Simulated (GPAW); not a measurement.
# SiC with and without local fields

Moissanite 3C (SiC), space group F4̄3m (No. 216); a = 4.358 Å. The response was computed with PBE in GPAW, in the random-phase approximation with local fields, on a mesh of 14 × 14 × 14 k-points, with Lorentzian lines of 0.30 eV full width, widened afterwards by a Gaussian of 0.43 eV to dampen the ripples of the k-mesh.

An outer field makes the electrons answer unevenly within the cell, and that unevenness acts back on them. Leaving it out gives the dashed curve.

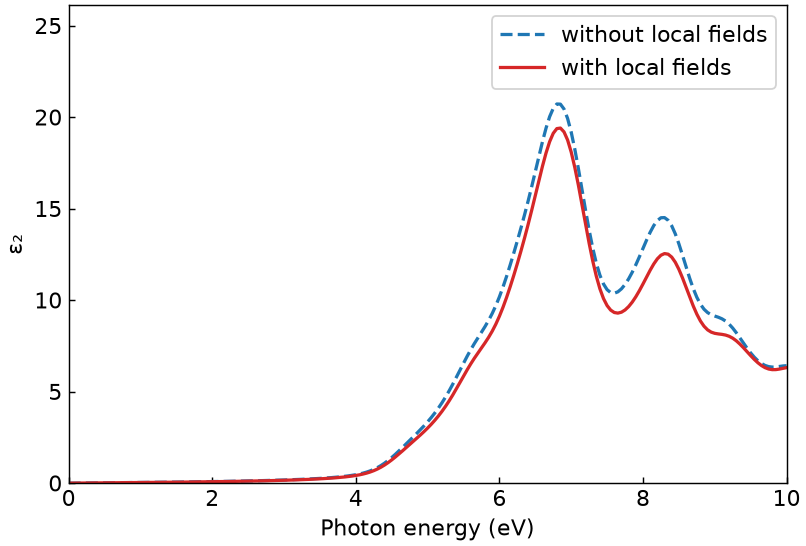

Local fields take the electrons' dielectric constant ε∞ from 7.11 to 6.72, a change of −5.5 %. Over the range shown they shrink the area under ε₂ by 9 %. The tallest peak of ε₂ stays near 6.9 eV while its height goes from 20.7 to 19.4.

Weak waves in the curves can still stem from the k-mesh. Excitons are missing, so measured absorption is stronger near its onset. The smallest gap of all, 1.35 eV on the mesh, is indirect; the weak absorption that sets in there needs phonons and is missing here. PBE as a rule gives too small gaps, so direct absorption probably starts at a higher energy in the real crystal.

Measured cost of this study's runs, whether or not they are used above (GPAW, PBE, SiC, 2 atoms, cutoff 500 eV), all on 1 thread of Intel Xeon Platinum 8559C (Emerald Rapids), shared host:

| run | k-mesh | local-field cutoff | wall time |
| --- | --- | --- | --- |
| SCF | 9×9×9 | – | 3.5 s |
| states at fixed density | 14×14×14 | – | 11 s |
| dielectric function | 14×14×14 | 50 eV | 3.3 s |

Each time is that of one step. Some steps read the files of earlier runs, which need not all be listed here.
